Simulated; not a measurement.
**Run report: ScAl₃, geometry relaxation (part 1 of 2)**

- system: ScAl₃ (P1, 8 atoms in the cell)
- method: DFT PBE, scalar-relativistic, plane waves, PAW, no spin polarisation

The structure derives from a Materials Project entry. It belongs to a series of runs on one base structure; here: a zone-boundary wave of random shape, sigma 0.15 A; relaxed back. Figures and captions count atoms from 1; the log counts them from 0 in places.

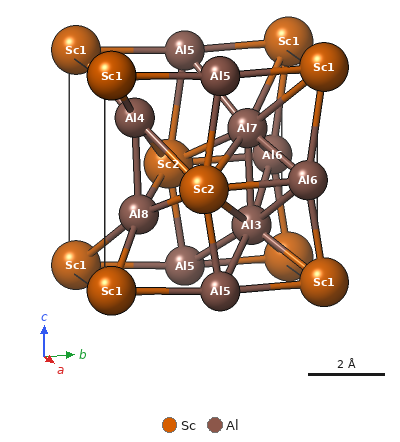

Figure 1. The input geometry (ball-and-stick view of the cell of the calculation, seen slightly off an axis; atoms are numbered from 1 in the order of the input).

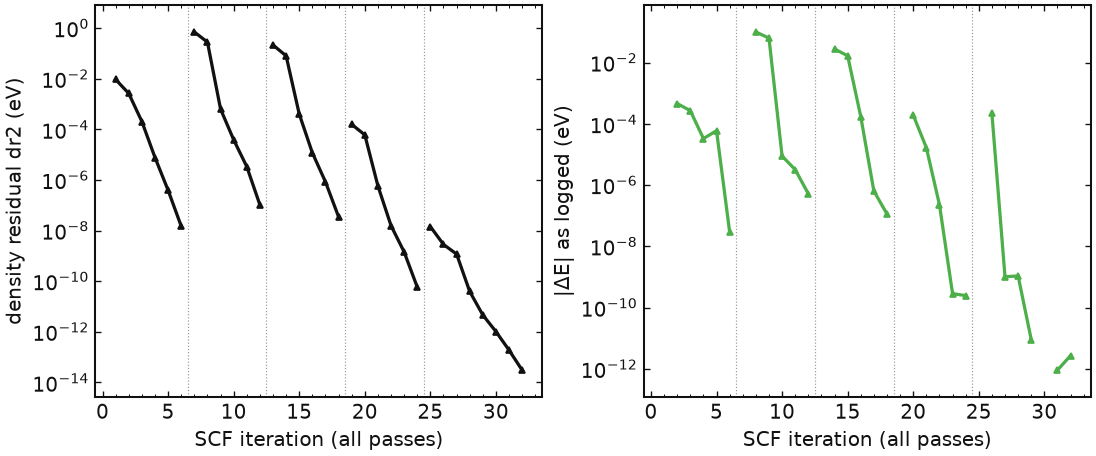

Figure 2. Convergence of the self-consistent field: density residual dr2 and size of the energy change against the SCF iteration. The dotted lines part the SCF passes of the relaxation: geometry steps, rejected trials and re-solves on a re-selected basis. The 5 passes take 6 to 8 iterations each, 32 in all.

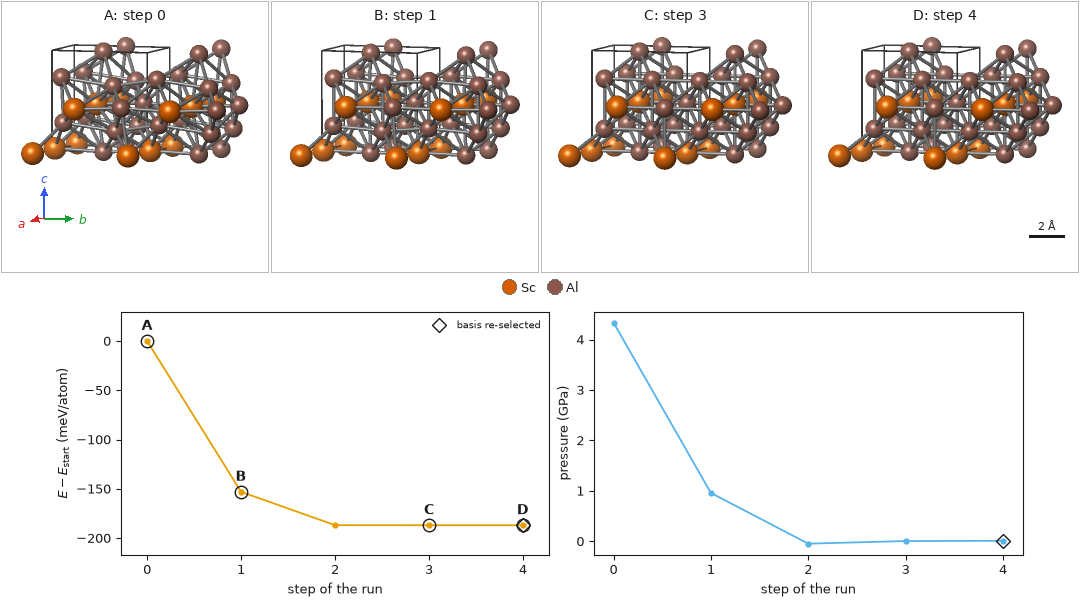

Figure 3. Frames of the relaxation (ball-and-stick view of the cell of the calculation, repeated 2 × 2 × 1, seen at an oblique angle) above the curves, on which the letters mark them (the first geometry is step 0 here and step 1 in the log).

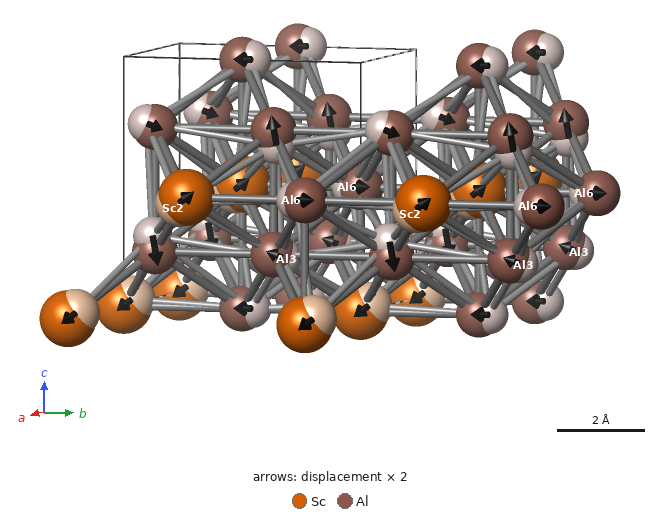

Figure 4. Start (faint) and end (solid) with the displacements (without the part carried along by the change of the cell) as black arrows, magnified 2 times (ball-and-stick view of the cell of the calculation, repeated 2 × 2 × 1, seen at an oblique angle). The largest moves relative to the cell, 0.37 Å, are those of Al7 and Al8. By element the largest moves are Al 0.37 Å, Sc 0.23 Å. The drawn cell changes at constant volume: a 4.105 → 4.115 Å (+0.2 %), b = c 5.806 → 5.800 Å (−0.1 %). Among the contacts that change: Sc1–Al7 3.292 → 2.905 Å, Al5–Al8 3.251 → 2.905 Å, Sc2–Al8 2.560 → 2.905 Å, Al6–Al7 2.589 → 2.904 Å. The space group (tolerance 0.01 Å) goes from P1 (No. 1) to P4/mmm (No. 123). Over 3 geometry steps the energy falls by 187 meV per atom. Largest force component: 1.9 eV/Å at the start, 0.00074 eV/Å at the end. Pressure: 4.34 GPa at the start and 0.01 GPa at the end. A last SCF at the same geometry on a re-selected plane-wave basis shifts the energy by next to nothing (0.0 meV per atom). (Atoms are counted from 1 in the order of the input.)

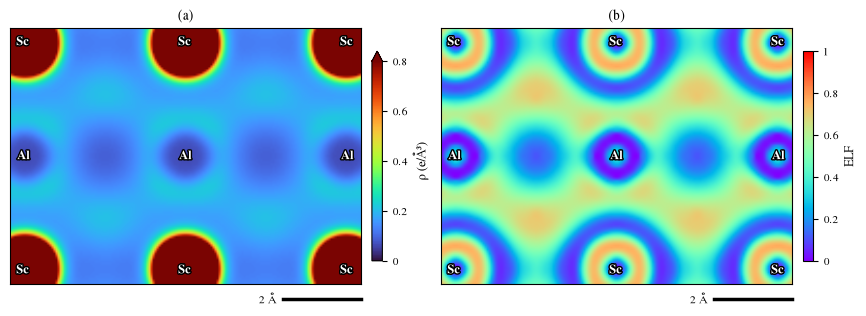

Figure 5. (a) valence charge density (pseudo); (b) ELF on the (010) plane of the calculation cell. Sc–Al (2.90 Å): ρ at the midpoint is about 0.17 e/Å³; the ELF is about 0.30 at the midpoint (no shared electron pair). Away from the nuclei the density in this plane falls to 0.09 e/Å³ at its lowest. The strong features right at Sc lie inside the PAW spheres (semicore, d or f shells) and say nothing about bonding. The fields are those of the smooth PAW valence density.

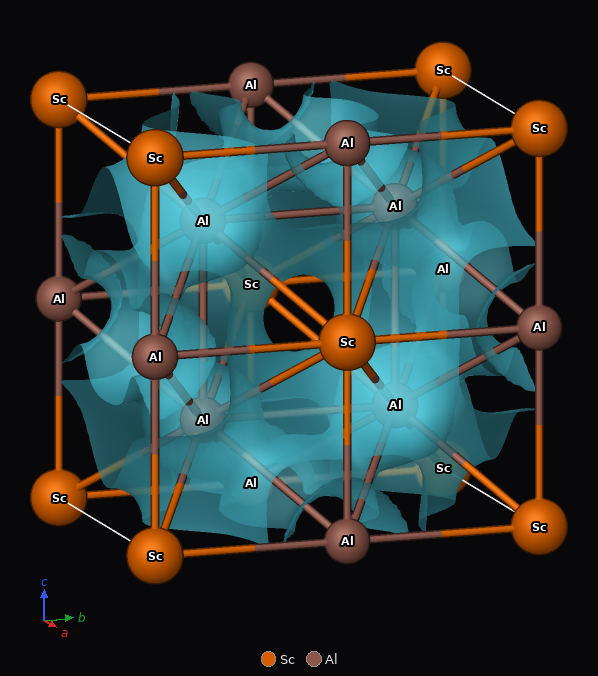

Figure 6. Isosurface of the electron localisation function at 0.55 (cyan), seen slightly off an axis. Only the valence region is drawn (cores and ρ < 0.01 e/Å³ removed). Sticks mark near contacts. The outline is the calculation cell. The ELF exceeds this value in one network that runs through the whole crystal, counted in one cell of 8 atoms. Along the contacts the grid gives the following. Al–Al (2.90 Å): the ELF is about 0.70 at the midpoint; no shared electron pair. Sc–Al (2.90 Å): the ELF is about 0.30 at the midpoint; no localised pair between them.

The input and output of the run follow.

**The input**
```yaml
crystal:
  lattice:
    - [-4.1053305952, 0.0, 0.0]
    - [0.0, 4.1053305952, 4.1053305952]
    - [0.0, 4.1053305952, -4.1053305952]
  atoms:
    - { symbol: Sc, position: [1.0036372636, 0.031831546, 0.0234018489] }
    - { symbol: Sc, position: [0.9963627364, 0.468168454, 0.4765981511] }
    - { symbol: Al, position: [0.4759366008, 0.7786373784, 0.2370303247] }
    - { symbol: Al, position: [0.5240633992, 0.2213626216, 0.7629696753] }
    - { symbol: Al, position: [1.0101645648, 0.5422947871, 0.0013647037] }
    - { symbol: Al, position: [0.9898354352, -0.0422947871, 0.4986352963] }
    - { symbol: Al, position: [0.4857336385, 0.7578767641, 0.6881690081] }
    - { symbol: Al, position: [0.5142663615, 0.2421232359, 0.3118309919] }
basis:
  ecutwfc: 420
kpoints:
  mp_grid: { grid: [8, 6, 6] }
hamiltonian:
  xc: pbe
scf:
  occupations: { method: gaussian, width: 0.15 }
output:
  forces: true
  stress: true
  eigenvalues: true
  write_density: true
  write_potential: true
  elf: true
  volumetric_format: npy
relax:
  adjacent_minimum: "off"
  f_tol: 0.01
  max_steps: 80
  cell: { stress_tol: 0.1 }
```

Run as:
```bash
dft run input.yaml --threads 2 --pin off --max-ram 5120MiB --backend cpu --events-out ev --progress --plain --runs-dir out
```

**Output**
```
Engine: dft, aarch64-unknown-linux-gnu
Pseudopotentials: kind: paw
Pseudopotential: Sc, paw, valence charge 11, recommended cutoff 420 eV (normal), Sc.paw
Pseudopotential: Al, paw, valence charge 3, recommended cutoff 420 eV (normal), Al.paw
Functional definition: PBE
  parameter kappa = 0.804
  parameter beta = 0.06672455060314922
  exchange = pbe_x(kappa = kappa, mu = beta*pi^2/3)
  correlation = pbe_c(beta = beta)
Crystal: 8 atoms, lattice volume = 138.380 Å³
Basis set: ecut = 420 eV, 2713 PW (Γ), exchange–correlation on 60×80×80 points (8 copies of the dense FFT grid, shifted against one another)
Bands: 28, of which v1, the nominal top of the filled ones, is band 20 counted from 1 (19 counted from 0)
Symmetry: 1 space group operations
Space group: P1 (ITA 1), of the structure as read, at distance tolerance 5.2e-5 Å
k-points: 148 of 288 (time reversal used)
Non-local potential: Sc, projectors of the file, l = 0: 3, l = 1: 2, l = 2: 3, l = 3: 1
Non-local potential: Al, projectors of the file, l = 0: 2, l = 1: 2, l = 2: 1
PAW form: soft (Blöchl's): semilocal exchange-correlation on the pseudo side does not see the compensation charge
PAW one-centre angular grid: Sc, 590 points (default); XC on 64 Gauss nodes
PAW one-centre angular grid: Al, 110 points (default); XC on 64 Gauss nodes
Initial density: superposition of atomic densities (neutral atoms: chi_scale 0, normalization atom), corrected by the library's trained network
Initial wavefunctions: pseudopotential atomic-orbital guess
Functional: x = pbe(κ = 0.804, μ = 0.2195149727645171), c = pbe(β = 0.06672455060314922)
SCF iter   1: F=—  HF=-7498.780077 eV  |F-HF|=—  |Δ(HF+E_count)|=         —  Δρ=2.03e-3  dr2=9.39e-3  ethr=1.77e-3  ⟨swp⟩=6.2  Hψ=20974  notcnv=0
preconditioner: auto → Kerker (q_TF=auto, 2.218 Å⁻¹)  [metal: Δε(μ)=0.018 eV  Ē_g=5.463 eV  σ=0.150 eV  W_gap=0.07  n_scr=30 (ndim 8)  ℏωp=15.5 eV  f_vac=0.000  D(μ)=3.17/eV (n_scr^D=18)]
SCF iter   2: F=—  HF=-7498.779620 eV  |F-HF|=—  |Δ(HF+E_count)|=   4.58e-4  Δρ=1.16e-3  dr2=2.63e-3  ethr=2.35e-5  ⟨swp⟩=1.2  Hψ=5390  notcnv=0
SCF iter   3: F=—  HF=-7498.779351 eV  |F-HF|=—  |Δ(HF+E_count)|=   2.69e-4  Δρ=2.81e-4  dr2=2.04e-4  ethr=6.58e-6  ⟨swp⟩=2.7  Hψ=5612  notcnv=0
SCF iter   4: F=—  HF=-7498.779318 eV  |F-HF|=—  |Δ(HF+E_count)|=   3.30e-5  Δρ=5.74e-5  dr2=7.73e-6  ethr=5.11e-7  ⟨swp⟩=2.5  Hψ=5314  notcnv=0
SCF iter   5: F=—  HF=-7498.779258 eV  |F-HF|=—  |Δ(HF+E_count)|=   5.94e-5  Δρ=1.59e-5  dr2=3.93e-7  ethr=1.93e-8  ⟨swp⟩=2.0  Hψ=5423  notcnv=0
SCF iter   6: F=-7498.779258 eV  HF=-7498.779258 eV  |F-HF|=6.29e-9  |Δ(HF+E_count)|=   2.99e-8  Δρ=2.99e-6  dr2=1.49e-8  ethr=2.50e-10  ⟨swp⟩=11.7  Hψ=26278  notcnv=0
SCF 1 converged in 6 iterations: F = -7498.779258 eV  dr2 = 1.49e-8
  greatest PAW one-centre occupation: 0.998 electrons in one spin orbital (limit 2), on the Sc atom at site 0 (counted from 0), in its partial waves of l = 0
relax step   1: F+E_penalty+E_count = -7498.77925811 eV  Δ(F+E_penalty+E_count) = +0.000e0 eV  max|allowed force component| = 1.901e0 eV/Å  Δτ_max = 0.0000 Å  P = +4.336 GPa  Ω = 138.380 Å³  (6 SCF iters, dr2 threshold 1.00e-7 eV, accepted)
Crystal: 8 atoms, lattice volume = 138.201 Å³
Initial density: handed on by an earlier stage of this run
Initial wavefunctions: those handed on with the density
iter 1 solved again at ethr=1.76e-3 eV; its pass at ethr=3.10e-3 eV (dr2=7.04e-1 eV) is discarded
SCF iter   1: F=—  HF=-7500.165940 eV  |F-HF|=—  |Δ(HF+E_count)|=         —  Δρ=1.10e-2  dr2=7.10e-1  ethr=1.76e-3  ⟨swp⟩=1.0  Hψ=24549  notcnv=0
preconditioner: auto → Kerker (q_TF=auto, 2.219 Å⁻¹)  [metal: Δε(μ)=0.009 eV  Ē_g=5.528 eV  σ=0.150 eV  W_gap=0.03  n_scr=30 (ndim 8)  ℏωp=15.5 eV  f_vac=0.000  D(μ)=2.74/eV (n_scr^D=18)]
SCF iter   2: F=—  HF=-7500.066488 eV  |F-HF|=—  |Δ(HF+E_count)|=   9.95e-2  Δρ=6.72e-3  dr2=2.81e-1  ethr=1.76e-3  ⟨swp⟩=1.0  Hψ=4144  notcnv=0
SCF iter   3: F=—  HF=-7500.003725 eV  |F-HF|=—  |Δ(HF+E_count)|=   6.28e-2  Δρ=6.52e-4  dr2=6.36e-4  ethr=7.02e-4  ⟨swp⟩=2.0  Hψ=6157  notcnv=0  defer=1
SCF iter   4: F=—  HF=-7500.003734 eV  |F-HF|=—  |Δ(HF+E_count)|=   8.84e-6  Δρ=1.73e-4  dr2=3.88e-5  ethr=1.59e-6  ⟨swp⟩=2.0  Hψ=6015  notcnv=0  defer=1
SCF iter   5: F=—  HF=-7500.003731 eV  |F-HF|=—  |Δ(HF+E_count)|=   3.19e-6  Δρ=4.97e-5  dr2=3.37e-6  ethr=9.71e-8  ⟨swp⟩=2.0  Hψ=6369  notcnv=0  defer=1
SCF iter   6: F=-7500.003730 eV  HF=-7500.003730 eV  |F-HF|=5.90e-8  |Δ(HF+E_count)|=   5.22e-7  Δρ=7.89e-6  dr2=1.04e-7  ethr=2.00e-9  ⟨swp⟩=11.7  Hψ=30532  notcnv=0
SCF 2 converged in 6 iterations: F = -7500.003730 eV  dr2 = 1.04e-7
  Residual-converged pass: ⟨swp⟩=1.0  Hψ=4739  notcnv=0  max |occ|·‖R‖ = 7.0e-9 eV (tolerance 1.0e-8 eV)  dr2=1.04e-7  dr2_onsite=1.10e-8  max |Δocc| = 1.2e-10
relax step   2: F+E_penalty+E_count = -7500.00373036 eV  Δ(F+E_penalty+E_count) = -1.224e0 eV  max|allowed force component| = 7.328e-1 eV/Å  Δτ_max = 0.1945 Å  P = +0.958 GPa  Ω = 138.201 Å³  energy of the carried Pulay correction = +5.942e-5 eV  (6 SCF iters, dr2 threshold 8.00e-7 eV, accepted)
Crystal: 8 atoms, lattice volume = 138.496 Å³
iter 1 solved again at ethr=5.34e-4 eV; its pass at ethr=3.10e-3 eV (dr2=2.14e-1 eV) is discarded
SCF iter   1: F=—  HF=-7500.318566 eV  |F-HF|=—  |Δ(HF+E_count)|=         —  Δρ=6.49e-3  dr2=2.17e-1  ethr=5.34e-4  ⟨swp⟩=1.0  Hψ=23355  notcnv=0
preconditioner: auto → Kerker (q_TF=auto, 2.218 Å⁻¹)  [metal: Δε(μ)=0.010 eV  Ē_g=5.534 eV  σ=0.150 eV  W_gap=0.04  n_scr=30 (ndim 8)  ℏωp=15.5 eV  f_vac=0.000  D(μ)=2.73/eV (n_scr^D=18)]
SCF iter   2: F=—  HF=-7500.290877 eV  |F-HF|=—  |Δ(HF+E_count)|=   2.77e-2  Δρ=3.89e-3  dr2=8.05e-2  ethr=5.34e-4  ⟨swp⟩=1.0  Hψ=4144  notcnv=0
SCF iter   3: F=—  HF=-7500.274316 eV  |F-HF|=—  |Δ(HF+E_count)|=   1.66e-2  Δρ=3.98e-4  dr2=4.05e-4  ethr=2.01e-4  ⟨swp⟩=2.0  Hψ=5345  notcnv=0
SCF iter   4: F=—  HF=-7500.274488 eV  |F-HF|=—  |Δ(HF+E_count)|=   1.72e-4  Δρ=8.98e-5  dr2=1.19e-5  ethr=1.01e-6  ⟨swp⟩=2.2  Hψ=5815  notcnv=0
SCF iter   5: F=—  HF=-7500.274487 eV  |F-HF|=—  |Δ(HF+E_count)|=   6.37e-7  Δρ=2.64e-5  dr2=8.45e-7  ethr=2.99e-8  ⟨swp⟩=2.2  Hψ=6812  notcnv=0
SCF iter   6: F=-7500.274487 eV  HF=-7500.274487 eV  |F-HF|=1.96e-8  |Δ(HF+E_count)|=   1.14e-7  Δρ=5.03e-6  dr2=3.51e-8  ethr=2.00e-9  ⟨swp⟩=10.6  Hψ=28702  notcnv=0
SCF 3 converged in 6 iterations: F = -7500.274487 eV  dr2 = 3.51e-8
relax step   3: F+E_penalty+E_count = -7500.27448727 eV  Δ(F+E_penalty+E_count) = -2.708e-1 eV  max|allowed force component| = 1.638e-2 eV/Å  Δτ_max = 0.1810 Å  P = -0.047 GPa  Ω = 138.496 Å³  energy of the carried Pulay correction = -3.833e-5 eV  (6 SCF iters, dr2 threshold 8.00e-7 eV, accepted)
Crystal: 8 atoms, lattice volume = 138.419 Å³
iter 1 solved again at ethr=3.37e-7 eV; its pass at ethr=3.10e-3 eV (dr2=1.35e-4 eV) is discarded
```

Cost: the PBE cell relaxation behind this (8 atoms in its input) took 2.4 min (wall time) on 2 threads of Arm Neoverse V2, with a peak memory of 0.71 GiB. The host was shared, and the program was a development build.
